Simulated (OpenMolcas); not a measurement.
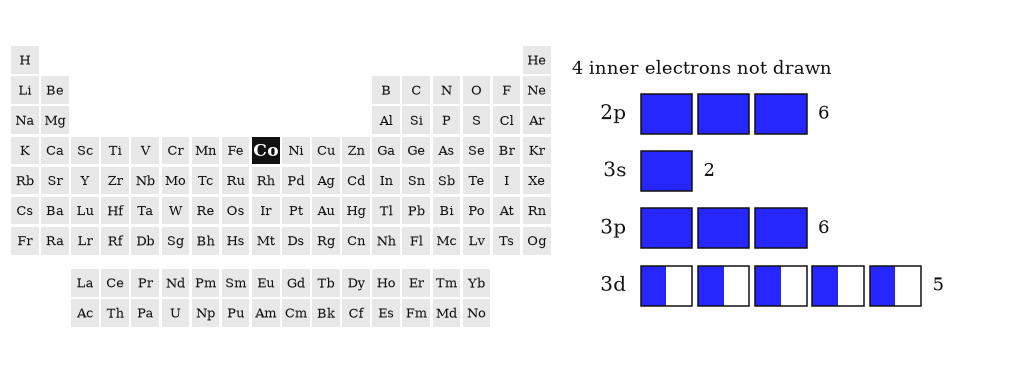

Fig. 1: Left, the place of cobalt in the periodic table; right, the outer shells of the leading configuration of the lowest level: a box for each of the 2l + 1 orbitals, shaded by the share of the shell that is filled, with the electron count at the right.

## Co⁴⁺: multiconfigurational calculation

System: Co⁴⁺, among 6 point charges of −1 e at 2.12 Å, trigonal antiprism (D3d), axial distortion 1.14, whose field is part of the energies.
Method: state-averaged SS-CASPT2, IPEA shift 0.25, imaginary shift 0.1 hartree, closed shells 3s 3p correlated, active space 5 electrons in the shell 3d, basis ANO-RCC-VDZP, DKH2 scalar Hamiltonian, spin-orbit coupling by RASSI with atomic mean-field integrals (OpenMolcas).

### Input
```
&GATEWAY
Coord
1

Co 0.0 0.0 0.0
Basis=ANO-RCC-VDZP
Group=XYZ
NoMove
AngMom=0.0 0.0 0.0
AMFI
XField
3 Angstrom 0
0.000000 1.878728 0.982234 -1.000000
1.627026 -0.939364 0.982234 -1.000000
1.627026 0.939364 -0.982234 -1.000000
&SEWARD
&RASSCF
FileOrb=start.orb
Symmetry=1
Spin=6
nActEl=5 0 0
Inactive=3 6
Ras2=5 0
CIRoot=1 1 1
SDav=1
CIMx=300
Iter=120 100
PrWF=0.3
OrbListing=Nothing
MaxOrb=0
>>> COPY $Project.JobIph JOB001
&RASSCF
FileOrb=start.orb
Symmetry=1
Spin=4
nActEl=5 0 0
Inactive=3 6
Ras2=5 0
CIRoot=24 24 1
SDav=24
CIMx=300
Iter=120 100
PrWF=0.3
OrbListing=Nothing
MaxOrb=0
>>> COPY $Project.JobIph JOB002
&RASSCF
FileOrb=start.orb
Symmetry=1
Spin=2
nActEl=5 0 0
Inactive=3 6
Ras2=5 0
CIRoot=75 75 1
SDav=75
CIMx=300
Iter=120 100
PrWF=0.3
OrbListing=Nothing
MaxOrb=0
>>> COPY $Project.JobIph JOB003
&RASSI
NrOfJobIphs=3 1 24 75
1
1 2 3 4 5 6 7 8 9 10 11 12 13 14 15 16 17 18 19 20 21 22 23 24
1 2 3 4 5 6 7 8 9 10 11 12 13 14 15 16 17 18 19 20 21 22 23 24 25 26 27
28 29 30 31 32 33 34 35 36 37 38 39 40 41 42 43 44 45 46 47 48 49 50 51
52 53 54 55 56 57 58 59 60 61 62 63 64 65 66 67 68 69 70 71 72 73 74 75
IphNames
JOB001
JOB002
JOB003
EJob
SpinOrbit
DIPRint=1.0
SOCoupling=1000.0
Subsets=2
Property=9
'ANGMOM' 1 'ANGMOM' 2 'ANGMOM' 3 'MLTPL  1' 1 'MLTPL  1' 2 'MLTPL  1' 3
'AMFI' 1 'AMFI' 2 'AMFI' 3
SOProperty=3
'ANGMOM' 1 'ANGMOM' 2 'ANGMOM' 3
>>> COPY JOB001 $Project.JobIph
&CASPT2
Multistate=1 1
Frozen=2 3
IPEA=0.25
Imaginary=0.1
MaxIter=60
WThr=0.0 0.3 0.05
PrWF=0.5
NoMix
>>> COPY JOB002 $Project.JobIph
&CASPT2
Multistate=24 1 2 3 4 5 6 7 8 9 10 11 12 13 14 15 16 17 18 19 20 21 22
23 24
NoMult
Frozen=2 3
IPEA=0.25
Imaginary=0.1
MaxIter=60
WThr=0.0 0.3 0.05
PrWF=0.5
NoMix
>>> COPY JOB003 $Project.JobIph
&CASPT2
Multistate=75 1 2 3 4 5 6 7 8 9 10 11 12 13 14 15 16 17 18 19 20 21 22
23 24 25 26 27 28 29 30 31 32 33 34 35 36 37 38 39 40 41 42 43 44 45 46
47 48 49 50 51 52 53 54 55 56 57 58 59 60 61 62 63 64 65 66 67 68 69 70
71 72 73 74 75
NoMult
Frozen=2 3
IPEA=0.25
Imaginary=0.1
MaxIter=60
WThr=0.0 0.3 0.05
PrWF=0.5
NoMix
```

The file start.orb holds starting orbitals from an earlier step. A driver script formed the levels outside the program, from RASSI's spin-orbit matrix and the CASPT2 energies (for multi-state variants, the effective Hamiltonian), averaged over the components of each term or state. The log and the time are those of the CASPT2 step.

Run as:
```bash
OMP_NUM_THREADS=1 MOLCAS_MEM=1689 MOLCAS_PROJECT=a pymolcas a.inp > a.log  # once for each step of the input, in one work folder
```

### The program's output (extracts)
```
--- CASPT2 ---
Orbital specifications:
      -----------------------

      Symmetry species                           1   2
                                                ag  au
      Frozen orbitals                            2   3
      Inactive orbitals                          1   3
      Active orbitals                            5   0
      Secondary orbitals                         7  13
      Deleted orbitals                           0   0
      Number of basis functions                 15  19
Type of calculation                        SS-CASPT2
      Fock operator                              state-specific
      IPEA shift                                 0.25
      Real shift                                 0.00
      Imaginary shift                            0.10
      The input orbitals will be transformed to quasi-canonical
Reference energy:       -1394.0251370432
      E2 (Non-variational):      -0.2477239472
      Shift correction:          -0.0000450913
      E2 (Variational):          -0.2477690385
      Total energy:           -1394.2729060817
      Residual norm:              0.0000005067
      Reference weight:           0.96918
      Contributions to the CASPT2 correlation energy
      Active & Virtual Only:         -0.0449368646
      One Inactive Excited:          -0.1309028643
      Two Inactive Excited:          -0.0718842183
::    CASPT2 Root  1     Total energy:  -1394.27290608
--- CASPT2 ---
Orbital specifications:
      -----------------------

      Symmetry species                           1   2
                                                ag  au
      Frozen orbitals                            2   3
      Inactive orbitals                          1   3
      Active orbitals                            5   0
      Secondary orbitals                         7  13
      Deleted orbitals                           0   0
      Number of basis functions                 15  19
Type of calculation                        SS-CASPT2
      Fock operator                              state-specific
      IPEA shift                                 0.25
      Real shift                                 0.00
      Imaginary shift                            0.10
      The input orbitals will be transformed to quasi-canonical
Reference energy:       -1393.8333299515
      E2 (Non-variational):      -0.2578201365
      Shift correction:          -0.0000506311
      E2 (Variational):          -0.2578707676
      Total energy:           -1394.0912007191
      Residual norm:              0.0000002184
      Reference weight:           0.96724
      Contributions to the CASPT2 correlation energy
      Active & Virtual Only:         -0.0473717943
      One Inactive Excited:          -0.1397541356
      Two Inactive Excited:          -0.0706942066
Reference energy:       -1393.8333299513
      E2 (Non-variational):      -0.2577766007
      Shift correction:          -0.0000505762
      E2 (Variational):          -0.2578271769
      Total energy:           -1394.0911571282
      Residual norm:              0.0000002191
      Reference weight:           0.96726
      Contributions to the CASPT2 correlation energy
      Active & Virtual Only:         -0.0473750826
      One Inactive Excited:          -0.1397090321
      Two Inactive Excited:          -0.0706924860
::    CASPT2 Root  1     Total energy:  -1394.09120072
::    CASPT2 Root  2     Total energy:  -1394.09115713
::    CASPT2 Root  3     Total energy:  -1394.09119273
::    CASPT2 Root  4     Total energy:  -1394.09079945
::    CASPT2 Root  5     Total energy:  -1394.09092131
::    CASPT2 Root  6     Total energy:  -1394.09063784
::    CASPT2 Root  7     Total energy:  -1394.09067777
::    CASPT2 Root  8     Total energy:  -1394.09037705
::    CASPT2 Root  9     Total energy:  -1394.09043284
::    CASPT2 Root 10     Total energy:  -1394.07404448
::    CASPT2 Root 11     Total energy:  -1394.07401017
::    CASPT2 Root 12     Total energy:  -1394.07242578
::    CASPT2 Root 13     Total energy:  -1394.05576175
::    CASPT2 Root 14     Total energy:  -1394.05567689
::    CASPT2 Root 15     Total energy:  -1394.05414694
::    CASPT2 Root 16     Total energy:  -1394.05297520
::    CASPT2 Root 17     Total energy:  -1394.05296945
::    CASPT2 Root 18     Total energy:  -1393.97627430
::    CASPT2 Root 19     Total energy:  -1393.97504349
::    CASPT2 Root 20     Total energy:  -1393.97507424
::    CASPT2 Root 21     Total energy:  -1393.97455545
::    CASPT2 Root 22     Total energy:  -1393.97437450
::    CASPT2 Root 23     Total energy:  -1393.97396341
::    CASPT2 Root 24     Total energy:  -1393.97393315
--- CASPT2 ---
Orbital specifications:
      -----------------------

      Symmetry species                           1   2
                                                ag  au
      Frozen orbitals                            2   3
      Inactive orbitals                          1   3
      Active orbitals                            5   0
      Secondary orbitals                         7  13
      Deleted orbitals                           0   0
      Number of basis functions                 15  19
Type of calculation                        SS-CASPT2
      Fock operator                              state-specific
      IPEA shift                                 0.25
      Real shift                                 0.00
      Imaginary shift                            0.10
      The input orbitals will be transformed to quasi-canonical
Reference energy:       -1393.7515245750
      E2 (Non-variational):      -0.2550336790
      Shift correction:          -0.0000486178
      E2 (Variational):          -0.2550822968
      Total energy:           -1394.0066068718
      Residual norm:              0.0000001017
      Reference weight:           0.96798
      Contributions to the CASPT2 correlation energy
      Active & Virtual Only:         -0.0442936800
      One Inactive Excited:          -0.1477857204
      Two Inactive Excited:          -0.0629542786
Reference energy:       -1393.7514565618
      E2 (Non-variational):      -0.2550411202
      Shift correction:          -0.0000486378
      E2 (Variational):          -0.2550897580
      Total energy:           -1394.0065463198
      Residual norm:              0.0000001014
      Reference weight:           0.96797
      Contributions to the CASPT2 correlation energy
      Active & Virtual Only:         -0.0442835524
      One Inactive Excited:          -0.1478763559
      Two Inactive Excited:          -0.0628812118
::    CASPT2 Root  1     Total energy:  -1394.00660687
::    CASPT2 Root  2     Total energy:  -1394.00654632
::    CASPT2 Root  3     Total energy:  -1394.00681997
::    CASPT2 Root  4     Total energy:  -1394.00653688
::    CASPT2 Root  5     Total energy:  -1394.00676287
::    CASPT2 Root  6     Total energy:  -1394.00652148
::    CASPT2 Root  7     Total energy:  -1394.00656009
::    CASPT2 Root  8     Total energy:  -1394.00666406
::    CASPT2 Root  9     Total energy:  -1394.00646451
::    CASPT2 Root 10     Total energy:  -1394.00647348
::    CASPT2 Root 11     Total energy:  -1394.00635622
::    CASPT2 Root 12     Total energy:  -1394.00648493
::    CASPT2 Root 13     Total energy:  -1394.00592303
::    CASPT2 Root 14     Total energy:  -1393.99076136
::    CASPT2 Root 15     Total energy:  -1393.99033458
::    CASPT2 Root 16     Total energy:  -1393.99035946
::    CASPT2 Root 17     Total energy:  -1393.99087440
::    CASPT2 Root 18     Total energy:  -1393.99086803
::    CASPT2 Root 19     Total energy:  -1393.98245606
::    CASPT2 Root 20     Total energy:  -1393.98405827
::    CASPT2 Root 21     Total energy:  -1393.98266954
::    CASPT2 Root 22     Total energy:  -1393.98250457
::    CASPT2 Root 23     Total energy:  -1393.98132197
::    CASPT2 Root 24     Total energy:  -1393.97992141
::    CASPT2 Root 25     Total energy:  -1393.97992597
::    CASPT2 Root 26     Total energy:  -1393.95725502
::    CASPT2 Root 27     Total energy:  -1393.95740042
::    CASPT2 Root 28     Total energy:  -1393.95748832
::    CASPT2 Root 29     Total energy:  -1393.95609799
::    CASPT2 Root 30     Total energy:  -1393.95579804
```

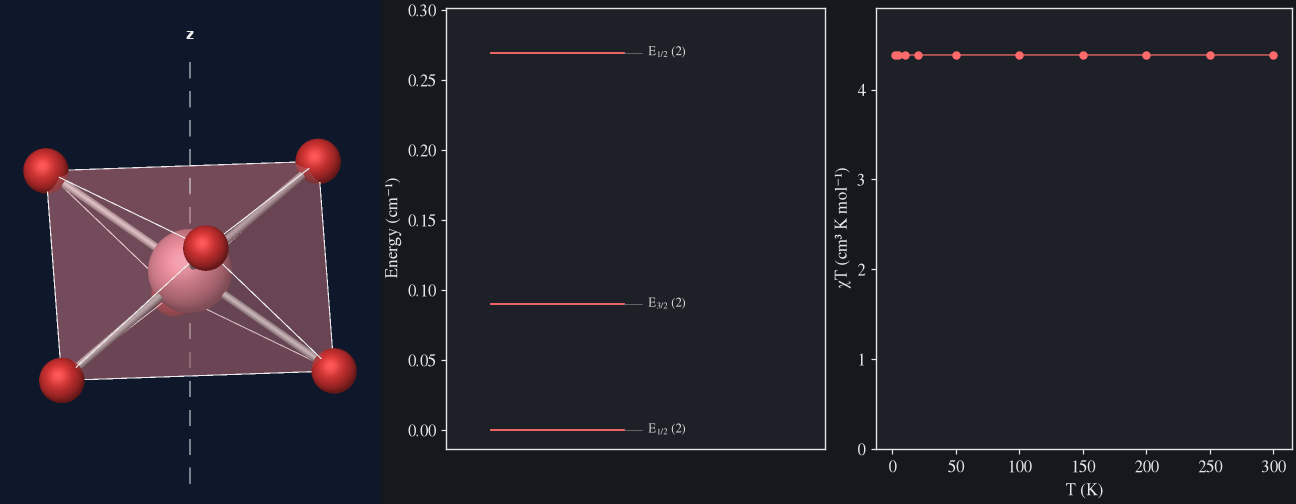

Fig. 2: Co⁴⁺ (3d⁵) among 6 point charges of −1 e at 2.12 Å, arranged as: trigonal antiprism (D3d), axial distortion 1.14, with its levels and susceptibility. Labels give the representation in O, Td, D4 or D3 as the site allows (double group for half-integer spin) where it could be assigned and, in brackets, the degeneracy; spin-free states, where drawn, share the zero of the spin-orbit levels. Powder susceptibility by Van Vleck's formula. The ground level is E₁/₂, a Kramers doublet, 100 % from states of spin multiplicity 6. Its principal g values are 2.00, 6.01 and 6.01, easy-plane. The next level lies at 0.090 cm⁻¹ (E₃/₂). χT is 4.38 cm³ K mol⁻¹ at 2 K and 4.38 at 300 K, an effective moment of 5.92 μB.

### Summary

- outcome: converged
- energy of the lowest spin-free term: −1394.27291 hartree
- energy of the lowest spin-orbit level: −1394.27316 hartree
- CASPT2 correlation energy: −0.2478 hartree
- largest spread among components of a term: 70.3 cm⁻¹
- lowest reference weight: 0.960
- hardware: 1 thread of AMD EPYC (Zen 3), 64 GiB of memory available, shared host
- wall time: 6.7 s

### Notes

The components of ²E, which symmetry makes degenerate, are split by 70 cm⁻¹ in CASPT2, and those of 2 more by over 50 cm⁻¹. This is an artefact; the levels of such states rest on averages and are uncertain by about as much. Caveats: point charges lack covalency, field too small at true ligand charges; small active space favours high spin, ground spin may be wrong.
